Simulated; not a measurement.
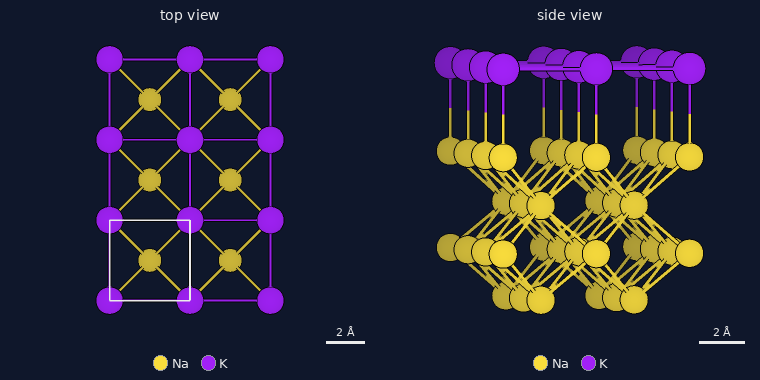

Na(100) (Im-3m bulk, 4 atomic planes (those closer than 0.6 Å count as one), 6 Å) with one adsorbed K per surface cell, seen from above and from the side.

These are results of DFT PBE, scalar-relativistic, plane waves, PAW, not measurements. Cutoff 420 eV, 14 × 14 k-points, Gaussian smearing 0.1 eV, dipole correction. The slab is a cut without reconstruction beyond its cell, at the source's lattice constants, with its lower half held fixed and the rest relaxed. The adsorbates repeat every 4.2 Å and interact, so states at the Fermi level and the work function belong to this dense array. The adsorbate kept the symmetry of its starting site, so it may sit on a saddle point. No spin polarisation (the relaxation was started with spin and lost its moment; a magnetic state may still lie lower). The run warns that the functional's potential is rough in the thin density of the vacuum, where the tip is; weak contrasts and barriers may feel it.

Tersoff–Hamann simulation (s-wave tip); biases are sample biases. Bias windows are sharp sums over the levels of the k mesh.

```
Na K
1.0
     4.23500    0.00000    0.00000
     0.00000    4.23500    0.00000
     0.00000    0.00000   30.05250
Na K
4 1
Direct
  0.50000 0.50000 0.33275
  0.00000 0.00000 0.40321
  0.50000 0.50000 0.47336
  0.00000 0.00000 0.54659
  0.00000 0.00000 0.67788
```

Q: Describe the constant-current image at a set point of 1.1 × 10⁻³ e/Å³ at a sample bias of +1.50 V.

A: The brightest spots lie over the sites above the Na atoms 2.2 Å below the top plane; the darkest points are over the adsorbed K atom. The corrugation is 9 pm at a mean tip height of 4.5 Å. So weak a contrast (9 pm) depends on the k-mesh and on the tip.

The computed image, with the atoms seen from above drawn over one corner (deeper ones smaller):

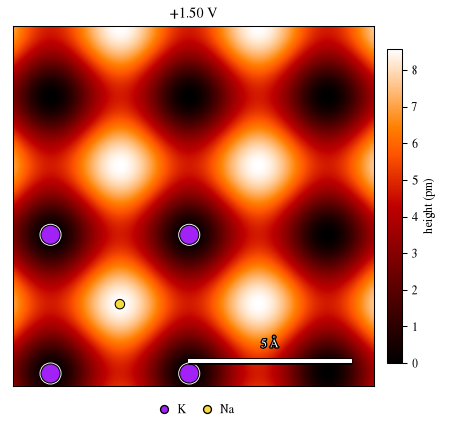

Time and hardware: of two timed runs behind this (inputs of 5 atoms), the shorter took 79 s of wall time and the longer 2 min, on one thread of Arm Neoverse V2. Among them: PBE relaxation, 2 min. Launch command: `dft run input.yaml --threads 1 --pin off --max-ram 2211MiB --backend cpu --events-out ev --progress --plain --runs-dir out`. The hosts were shared, and the program was a development build.
